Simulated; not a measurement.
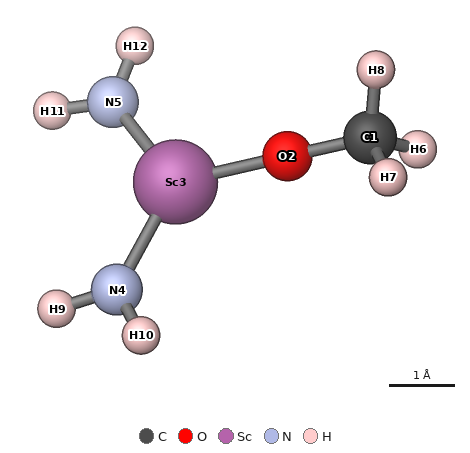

**Figure 1.** The input geometry (ball-and-stick view, seen at a tilt; atoms are numbered from 1 in the order of the input). Sticks mark near contacts. Bond lengths as drawn: C–H 1.10 Å, C–O 1.38 Å, H–N 1.01 Å, N–Sc 2.00 Å and O–Sc 1.87 Å.

# Molecular dynamics, with input and output: CH$_{7}$N$_{2}$OSc

System: CH$_{7}$N$_{2}$OSc, SMILES C[O][Sc]([NH2])[NH2].
Method: RKS BLYP-d4/6-31G*.

The geometry comes from this level: PBE0-D4/def2-TZVP. Figures and captions count atoms from 1; the log counts them from 0 in places.

**What the program printed**
```
Functional definition: BLYP
  name "BLYP"
  cite "Becke, Phys. Rev. A 38, 3098 (1988) doi:10.1103/PhysRevA.38.3098"
  cite "Lee, Yang & Parr, Phys. Rev. B 37, 785 (1988) doi:10.1103/PhysRevB.37.785"
  parameter beta = 0.0042
  parameter a = 0.04918
  parameter b = 0.132
  parameter c = 0.2533
  parameter d = 0.349
  exchange = b88_x(beta = beta)
  correlation = lyp_c(a = a, b = b, c = c, d = d)
1401 factors; their error is unknown
mean field evaluation 1: about -26850.2856 eV, gradient 1.2e2 eV
mean field evaluation 2: about -26441.8140 eV, gradient 4.4e2 eV
mean field evaluation 4: about -26868.7505 eV, gradient 6.8e1 eV
mean field evaluation 8: about -26878.2838 eV, gradient 7.7e-1 eV
mean field evaluation 16: about -26878.2130 eV, gradient 2.2e-3 eV
mean field -26878.21296438 eV, -987.7561077338 hartree, gradient 4.1e-5 eV, S^2 0.000000; 0 other end points of the search recorded, 0 dependent functions left out
the calculation of the forces begins
reference -26878.21341898 eV, -987.7561244402 hartree; 28, 28 occupied and 82, 82 virtual orbitals, 1401 factors
md step     0: t =     0.00 fs  T =   700.0 K  F+E_penalty+E_count = -26878.61996977 eV  E_kin = 0.904820 eV  conserved = -26877.71514978 eV  (32 SCF iters)
these checks for a lower state are left out or cut short: starts, cluster_reference, orbital_swaps, neighbouring_geometries, increment
1401 factors; their error is unknown
mean field -26878.16391810 eV, -987.7543053164 hartree, gradient 1.5e-5 eV, S^2 0.000000; 0 other end points of the search recorded, 0 dependent functions left out
[... from here on the field's lines of each further geometry are left out, up to the last ...]
md step     1: t =     1.00 fs  T =   664.8 K  F+E_penalty+E_count = -26878.56904065 eV  E_kin = 0.859290 eV  conserved = -26877.70975154 eV  (33 SCF iters, 5 dispersion substeps)
md step     2: t =     2.00 fs  T =   571.6 K  F+E_penalty+E_count = -26878.44201644 eV  E_kin = 0.738860 eV  conserved = -26877.70316747 eV  (33 SCF iters, 5 dispersion substeps)
md step     3: t =     3.00 fs  T =   490.7 K  F+E_penalty+E_count = -26878.33519426 eV  E_kin = 0.634230 eV  conserved = -26877.70100939 eV  (31 SCF iters, 5 dispersion substeps)
md step     4: t =     4.00 fs  T =   452.0 K  F+E_penalty+E_count = -26878.28584352 eV  E_kin = 0.584234 eV  conserved = -26877.70171962 eV  (33 SCF iters, 5 dispersion substeps)
md step     5: t =     5.00 fs  T =   448.7 K  F+E_penalty+E_count = -26878.28368484 eV  E_kin = 0.579976 eV  conserved = -26877.70392208 eV  (32 SCF iters, 5 dispersion substeps)
md step     6: t =     6.00 fs  T =   454.1 K  F+E_penalty+E_count = -26878.29341897 eV  E_kin = 0.586938 eV  conserved = -26877.70683960 eV  (33 SCF iters, 5 dispersion substeps)
md step     7: t =     7.00 fs  T =   438.0 K  F+E_penalty+E_count = -26878.27349807 eV  E_kin = 0.566144 eV  conserved = -26877.70789730 eV  (34 SCF iters, 5 dispersion substeps)
md step     8: t =     8.00 fs  T =   394.8 K  F+E_penalty+E_count = -26878.21494902 eV  E_kin = 0.510306 eV  conserved = -26877.70539985 eV  (33 SCF iters, 5 dispersion substeps)
md step     9: t =     9.00 fs  T =   358.6 K  F+E_penalty+E_count = -26878.16374340 eV  E_kin = 0.463589 eV  conserved = -26877.70114547 eV  (32 SCF iters, 5 dispersion substeps)
md step    10: t =    10.00 fs  T =   370.5 K  F+E_penalty+E_count = -26878.18090208 eV  E_kin = 0.478936 eV  conserved = -26877.70323135 eV  (33 SCF iters, 5 dispersion substeps)
md step    11: t =    11.00 fs  T =   407.0 K  F+E_penalty+E_count = -26878.23435120 eV  E_kin = 0.526072 eV  conserved = -26877.70988314 eV  (33 SCF iters, 5 dispersion substeps)
md step    12: t =    12.00 fs  T =   403.0 K  F+E_penalty+E_count = -26878.22896488 eV  E_kin = 0.520937 eV  conserved = -26877.71003044 eV  (34 SCF iters, 5 dispersion substeps)
md step    13: t =    13.00 fs  T =   347.7 K  F+E_penalty+E_count = -26878.15260078 eV  E_kin = 0.449422 eV  conserved = -26877.70559088 eV  (34 SCF iters, 5 dispersion substeps)
md step    14: t =    14.00 fs  T =   281.2 K  F+E_penalty+E_count = -26878.06349364 eV  E_kin = 0.363415 eV  conserved = -26877.70287630 eV  (34 SCF iters, 5 dispersion substeps)
md step    15: t =    15.00 fs  T =   234.2 K  F+E_penalty+E_count = -26878.00245704 eV  E_kin = 0.302776 eV  conserved = -26877.70283395 eV  (33 SCF iters, 5 dispersion substeps)
md step    16: t =    16.00 fs  T =   212.9 K  F+E_penalty+E_count = -26877.97432818 eV  E_kin = 0.275211 eV  conserved = -26877.70261700 eV  (34 SCF iters, 5 dispersion substeps)
md step    17: t =    17.00 fs  T =   220.0 K  F+E_penalty+E_count = -26877.98318025 eV  E_kin = 0.284316 eV  conserved = -26877.70274122 eV  (34 SCF iters, 5 dispersion substeps)
md step    18: t =    18.00 fs  T =   247.6 K  F+E_penalty+E_count = -26878.02279586 eV  E_kin = 0.320075 eV  conserved = -26877.70704576 eV  (34 SCF iters, 5 dispersion substeps)
md step    19: t =    19.00 fs  T =   255.7 K  F+E_penalty+E_count = -26878.03537350 eV  E_kin = 0.330569 eV  conserved = -26877.70965590 eV  (23 SCF iters, 5 dispersion substeps)
the calculation of the forces begins
reference -26877.60914869 eV, -987.7339179167 hartree; 28, 28 occupied and 82, 82 virtual orbitals, 1401 factors
1401 factors; their error is unknown
mean field -26877.60869072 eV, -987.7339010864 hartree, gradient 2.2e-5 eV, S^2 0.000000; 1 other end points of the search recorded, 0 dependent functions left out
the calculation of the forces begins
reference -26877.60914869 eV, -987.7339179167 hartree; 28, 28 occupied and 82, 82 virtual orbitals, 1401 factors
md step    20: t =    20.00 fs  T =   231.6 K  F+E_penalty+E_count = -26877.99669228 eV  E_kin = 0.299374 eV  conserved = -26877.70271898 eV  (23 SCF iters, 5 dispersion substeps)
```

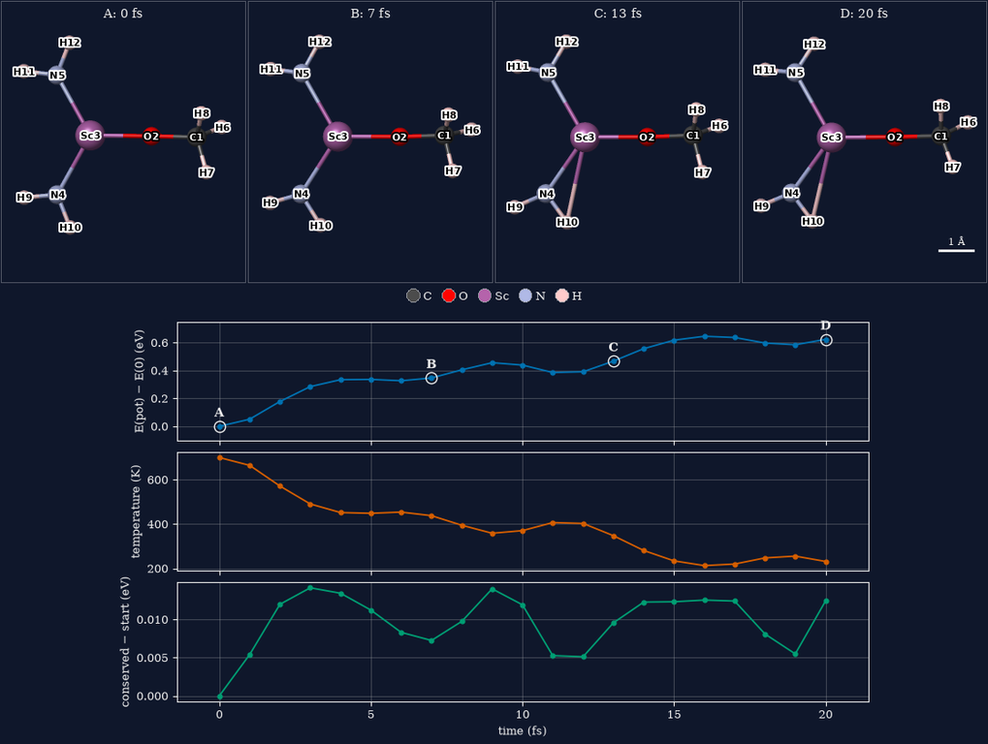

**Figure 2.** Frames of the molecular dynamics (ball-and-stick, seen at a tilt) above the curves, on which the letters mark them. The trajectory kept here has 21 frames over 20 fs. The temperature starts at 700 K, ranges from 213 to 700 K and averages 292 K over the second half. The potential energy ends 0.623 eV above its first value. The conserved quantity stays within 0.014 eV. After an unweighted best fit of the last frame on the first, the root-mean-square displacement is 0.18 Å, and H9 has moved furthest (0.30 Å).

```
Total energy: -26877.99715026 eV, -987.7481767111 hartree
Atom 0 at    -2.525396     0.330441     0.734653 Å, force     0.613517    -2.906635    -4.007618 eV/Å
Atom 1 at    -1.149547     0.228545     0.251481 Å, force    -0.575429     0.495670     0.562179 eV/Å
Atom 2 at     0.683171    -0.070894    -0.144365 Å, force     1.048468    -1.373170    -0.824494 eV/Å
Atom 3 at     2.260250     1.206113     0.095794 Å, force    -0.256820    -0.708874    -0.320175 eV/Å
Atom 4 at     1.282529    -1.879365    -1.153781 Å, force    -0.561843     1.970895     1.084785 eV/Å
Atom 5 at    -3.227908     0.515899    -0.151005 Å, force     0.727098     0.358550     0.724159 eV/Å
Atom 6 at    -2.687939     1.034206     1.472804 Å, force    -0.133701     1.752771     1.970719 eV/Å
Atom 7 at    -2.829613    -0.702047     1.008464 Å, force     0.014480     0.289826     0.653913 eV/Å
Atom 8 at     3.252970     1.437726    -0.084382 Å, force    -0.405334    -0.415210    -0.024472 eV/Å
Atom 9 at     1.870541     2.055226     0.475621 Å, force    -0.274714     1.049231     0.486763 eV/Å
Atom 10 at     2.173884    -1.981577    -1.640488 Å, force     0.306195     0.018571     0.004202 eV/Å
Atom 11 at     0.598201    -2.366734    -1.715586 Å, force    -0.501917    -0.531626    -0.309962 eV/Å
Dipole moment:    -0.217158     0.268013     0.059208 e Å
```

**Trajectory as extended XYZ (Å, eV, eV/Å), 8 of the 21 frames kept, from step=0 to step=20**
```
12
Properties=species:S:1:pos:R:3:forces:R:3 step=0 time_fs=0.0 energy=-26878.61997 temperature=700.0
C    -2.3973    0.3829    0.6923   -0.3019   0.0522   0.0976
O    -1.0862    0.1693    0.3052    0.6847  -0.1156  -0.2091
Sc    0.6913   -0.1111   -0.2023   -0.0076   0.0021   0.0014
N     2.0856    1.2652    0.1801   -0.4181  -0.3801  -0.0987
N     1.2250   -1.7936   -1.1342   -0.1780   0.4735   0.2683
H    -3.0264    0.6443   -0.1682   -0.2611   0.0983  -0.2900
H    -2.4706    1.2020    1.4192   -0.0767   0.2947   0.2695
H    -2.8262   -0.5148    1.1556   -0.1962  -0.3061   0.1759
H     3.0685    1.1988   -0.0557    0.6117  -0.0353  -0.1438
H     1.9532    2.1566    0.6405   -0.0714   0.5539   0.2848
H     2.1593   -2.0326   -1.4440    0.5775  -0.1536  -0.1945
H     0.6239   -2.5670   -1.3885   -0.3627  -0.4839  -0.1613
12
Properties=species:S:1:pos:R:3:forces:R:3 step=3 time_fs=3.0 energy=-26878.33519 temperature=490.7
C    -2.4127    0.3516    0.6747    0.0966   2.2330   3.1266
O    -1.1061    0.1839    0.3024    1.1051  -0.4444  -0.4743
Sc    0.6853   -0.0988   -0.1901    0.4285  -0.7212  -0.3735
N     2.1191    1.2538    0.1664    1.2928  -0.3131  -0.4771
N     1.2437   -1.8240   -1.1417   -0.0442   0.4401   0.0327
H    -3.0158    0.6976   -0.1449   -0.8504  -0.0576  -0.7424
H    -2.4637    1.2396    1.5068   -0.1234  -1.3727  -1.4544
H    -2.8234   -0.5059    1.2367   -0.2197  -0.3089  -0.4427
H     3.1648    1.2638   -0.0678   -1.5937   0.0308   0.3863
H     1.8917    2.1396    0.6164    0.1428   0.4011   0.1663
H     2.1989   -2.0327   -1.5113   -0.7670  -0.0522   0.1916
H     0.5719   -2.5431   -1.4712    0.5325   0.1651   0.0610
12
Properties=species:S:1:pos:R:3:forces:R:3 step=6 time_fs=6.0 energy=-26878.29342 temperature=454.1
C    -2.4283    0.3356    0.6773   -0.9358   2.1648   1.7851
O    -1.1200    0.1962    0.2970    1.1722  -0.5883  -0.5445
Sc    0.6800   -0.0878   -0.1786    0.7885  -1.1457  -0.6185
N     2.1585    1.2411    0.1504   -1.2466   0.9256   0.6010
N     1.2616   -1.8513   -1.1488   -0.8537   0.9036   0.2970
H    -3.0662    0.7398   -0.1712    0.1176  -0.8869   0.6189
H    -2.4673    1.1728    1.4824   -0.1908  -0.5740  -0.8358
H    -2.8383   -0.5222    1.2797   -0.0347  -0.0487  -1.0261
H     3.1517    1.3308   -0.0532    0.2694   0.0111  -0.0456
H     1.8444    2.1497    0.6033    0.5640  -0.8994  -0.4768
H     2.1863   -2.0385   -1.5661   -0.2841  -0.1033   0.0557
H     0.5595   -2.5102   -1.5495    0.6340   0.2412   0.1896
12
Properties=species:S:1:pos:R:3:forces:R:3 step=9 time_fs=9.0 energy=-26878.16374 temperature=358.6
C    -2.4498    0.3333    0.6915   -0.6670  -0.6802  -1.4724
O    -1.1277    0.2054    0.2888    0.8636  -0.4933  -0.4280
Sc    0.6762   -0.0790   -0.1683    1.0880  -1.4032  -0.7830
N     2.1908    1.2328    0.1374   -1.8084  -0.2299   0.2373
N     1.2747   -1.8726   -1.1536   -0.9205   1.8130   1.0260
H    -3.1126    0.7121   -0.1549    0.3133  -0.8229   0.5543
H    -2.4875    1.0751    1.4055   -0.2722   2.3541   2.0688
H    -2.8575   -0.5465    1.2405   -0.0112  -0.2799  -0.7372
H     3.1590    1.3998   -0.0420    1.1307  -0.0550  -0.2893
H     1.8388    2.1000    0.5582    0.0272   0.2840   0.1538
H     2.1540   -2.0527   -1.6176    0.6977  -0.0336  -0.1736
H     0.5924   -2.4625   -1.6155   -0.4411  -0.4531  -0.1567
12
Properties=species:S:1:pos:R:3:forces:R:3 step=11 time_fs=11.0 energy=-26878.23435 temperature=407.0
C    -2.4671    0.3311    0.6974    0.2623  -0.2731  -0.4511
O    -1.1302    0.2100    0.2820    0.3198  -0.3183  -0.2499
Sc    0.6749   -0.0747   -0.1623    1.2621  -1.5136  -0.8665
N     2.2061    1.2271    0.1299    0.4449  -0.6742  -0.5040
N     1.2801   -1.8811   -1.1537   -0.4411   1.4661   0.4239
H    -3.1296    0.6539   -0.1170   -0.1438  -0.1875  -0.3696
H    -2.5132    1.0973    1.4283   -0.2435   1.2378   1.2441
H    -2.8708   -0.5744    1.1771    0.0406  -0.3742  -0.1894
H     3.2161    1.4435   -0.0476   -0.8496  -0.4988   0.0440
H     1.8404    2.0714    0.5307   -0.3597   1.1738   0.5843
H     2.1594   -2.0641   -1.6584    0.1163   0.2270   0.2920
H     0.6012   -2.4472   -1.6639   -0.4083  -0.2650   0.0422
12
Properties=species:S:1:pos:R:3:forces:R:3 step=14 time_fs=14.0 energy=-26878.06349 temperature=281.2
C    -2.4906    0.3275    0.7057    0.9498   1.0146   1.5739
O    -1.1329    0.2157    0.2708   -0.6281   0.0012   0.0985
Sc    0.6749   -0.0705   -0.1545    1.4559  -1.5192  -0.9180
N     2.2309    1.2163    0.1165   -0.1968   0.8498   0.1866
N     1.2859   -1.8869   -1.1526   -0.6386   0.7329  -0.6237
H    -3.1702    0.5612   -0.0955   -0.3373   0.6182  -0.9542
H    -2.5680    1.1879    1.5242   -0.0871  -1.6232  -1.2361
H    -2.8853   -0.6396    1.0745    0.3190   0.0695   0.5014
H     3.2387    1.4723   -0.0525   -1.0044  -0.5700   0.0672
H     1.8246    2.0955    0.5230    0.3107  -0.3473  -0.1319
H     2.1693   -2.0631   -1.6939   -0.4265   0.4008   0.7197
H     0.5935   -2.4358   -1.7260    0.2834   0.3728   0.7166
12
Properties=species:S:1:pos:R:3:forces:R:3 step=17 time_fs=17.0 energy=-26877.98318 temperature=220.0
C    -2.5084    0.3301    0.7229   -0.0137  -0.1299  -0.6543
O    -1.1388    0.2213    0.2601   -0.9413   0.2976   0.4060
Sc    0.6777   -0.0693   -0.1486    1.4229  -1.4456  -0.8956
N     2.2532    1.2096    0.1042   -3.0577   0.5784   0.8101
N     1.2875   -1.8874   -1.1542   -1.1788   1.3677   0.3452
H    -3.2288    0.5152   -0.1400    0.7970   0.5478   0.4992
H    -2.6300    1.1588    1.5310    0.0838  -1.3691  -1.0037
H    -2.8736   -0.6974    1.0117    0.4141   0.7019   0.7123
H     3.1974    1.4578   -0.0555    1.6161   0.0591  -0.3839
H     1.8307    2.1001    0.5091    0.4708  -0.7666  -0.3105
H     2.1536   -2.0304   -1.6749    0.5178   0.1769   0.1343
H     0.6019   -2.3997   -1.7341   -0.1310  -0.0184   0.3408
12
Properties=species:S:1:pos:R:3:forces:R:3 step=20 time_fs=20.0 energy=-26877.99669 temperature=231.6
C    -2.5254    0.3304    0.7347    0.6135  -2.9066  -4.0076
O    -1.1495    0.2285    0.2515   -0.5754   0.4957   0.5622
Sc    0.6832   -0.0709   -0.1444    1.0485  -1.3732  -0.8245
N     2.2603    1.2061    0.0958   -0.2568  -0.7089  -0.3202
N     1.2825   -1.8794   -1.1538   -0.5618   1.9709   1.0848
H    -3.2279    0.5159   -0.1510    0.7271   0.3585   0.7242
H    -2.6879    1.0342    1.4728   -0.1337   1.7528   1.9707
H    -2.8296   -0.7020    1.0085    0.0145   0.2898   0.6539
H     3.2530    1.4377   -0.0844   -0.4053  -0.4152  -0.0245
H     1.8705    2.0552    0.4756   -0.2747   1.0492   0.4868
H     2.1739   -1.9816   -1.6405    0.3062   0.0186   0.0042
H     0.5982   -2.3667   -1.7156   -0.5019  -0.5316  -0.3100
```

This output came from the following input.

**Input**
```yaml
crystal:
  periodic: [false, false, false]
  atoms:
    - {symbol: C, position_ang: [-2.397336, 0.382939, 0.692254]}
    - {symbol: O, position_ang: [-1.086247, 0.169314, 0.305246]}
    - {symbol: Sc, position_ang: [0.691337, -0.111070, -0.202341]}
    - {symbol: N, position_ang: [2.085637, 1.265167, 0.180149]}
    - {symbol: N, position_ang: [1.224962, -1.793644, -1.134218]}
    - {symbol: H, position_ang: [-3.026405, 0.644335, -0.168186]}
    - {symbol: H, position_ang: [-2.470615, 1.202026, 1.419161]}
    - {symbol: H, position_ang: [-2.826156, -0.514833, 1.155595]}
    - {symbol: H, position_ang: [3.068466, 1.198848, -0.055663]}
    - {symbol: H, position_ang: [1.953209, 2.156590, 0.640510]}
    - {symbol: H, position_ang: [2.159267, -2.032610, -1.443984]}
    - {symbol: H, position_ang: [0.623882, -2.567041, -1.388524]}
basis:
  gaussian: {orbitals: "6-31G*"}
hamiltonian: {xc: {name: BLYP}, dispersion: d4}
md: {timestep: 1 fs, n_steps: 20, ensemble: nvt_nose_hoover, temperature: 700, initial_velocities: maxwell_boltzmann, seed: 553}
```

Launched with:
```bash
dft run in.yaml --threads 4 --pin off --events-out ev --progress --plain --max-ram 11315MiB
```

**Summary**

```csv
quantity,value
outcome,finished
mean temperature over the second half,292 K
trajectory,"20 steps, 20 fs"
ensemble,nvt_nose_hoover
temperature in the input,700 K
time step,1 fs
potential energy (last step),−26877.9972 eV
mean-field energy (last step),−26877.6091 eV
dispersion energy (last step),−0.3880 eV
SCF solution under orbital rotations (last step),stable
largest force (length of the vector) (last step),4.989 eV/Å
dipole moment (last step),1.68 D
hardware,"4 threads of AMD EPYC, 31 GiB of memory available, shared host"
wall time,33 s (CPU time 2 min)
peak memory,0.19 GiB
```

**Remarks**

So short a trajectory is not equilibrated. The mean temperature stays far from the 700 K of the thermostat over the second half: the run isn't equilibrated.
